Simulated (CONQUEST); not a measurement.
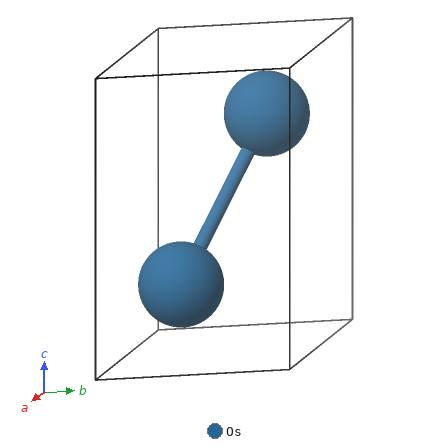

System: Os, space group P6_3/mmc (No. 194). The picture shows the conventional cell.

The given structure:
```
Os
1.0
     2.73410    0.00000    0.00000
     0.00000    4.31970    0.00000
     0.00000    0.00000    4.73560
Os
4
Direct
  0.00000 0.75000 0.33333
  0.50000 0.75000 0.83333
  0.00000 0.25000 0.66667
  0.50000 0.25000 0.16667
```

Calculation (CONQUEST 1.3): DFT in numerical atomic orbitals with pseudopotentials, no spin polarisation; energies at scaled volumes of the given cell, shape and fractions fixed, counted from the fit's minimum, third-order Birch-Murnaghan fit. Level: LDA.

k mesh 6×4×4; occupations Fermi–Dirac; smearing width 0.05 eV; potentials PseudoDojo NC LDA; program settings basis DZP, grid points 32,48,48.

What does the calculation give for the energy and pressure against volume? The volume takes the values 13.14, 13.42, 13.70, 13.98, 14.26, 14.54, 14.82 Å³/atom.

A third-order Birch–Murnaghan fit gives V0 = 13.90 Å³/atom, B0 = 458 GPa and B′ = 5.0. The energy is 66.29 meV/atom at volume 13.14 Å³/atom and 76.45 meV/atom at 14.82 Å³/atom; the lowest computed point is at volume 13.98 Å³/atom (0.75 meV/atom), in a single well. The pressure falls from 29.55 GPa at volume 13.14 Å³/atom to −25.06 GPa at 14.82 Å³/atom, and changes sign near 13.90 Å³/atom.

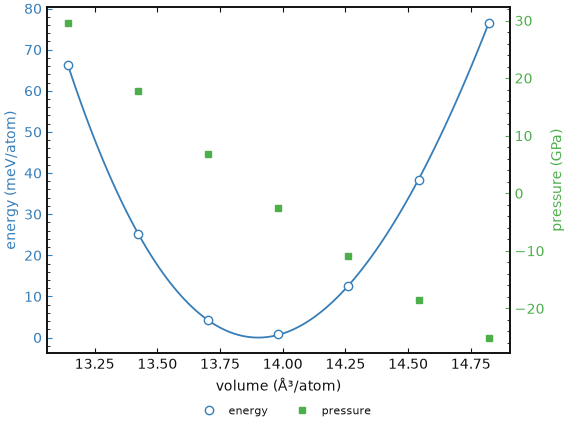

Caveats: coarse k mesh; shape and atomic fractions are frozen while scaling, which makes layered, chain and framework solids too stiff.

Run time: the LDA equation of state behind this needed 6.6 min of wall time on one thread of Intel Xeon 6975P-C (Granite Rapids). The host was shared with other jobs.
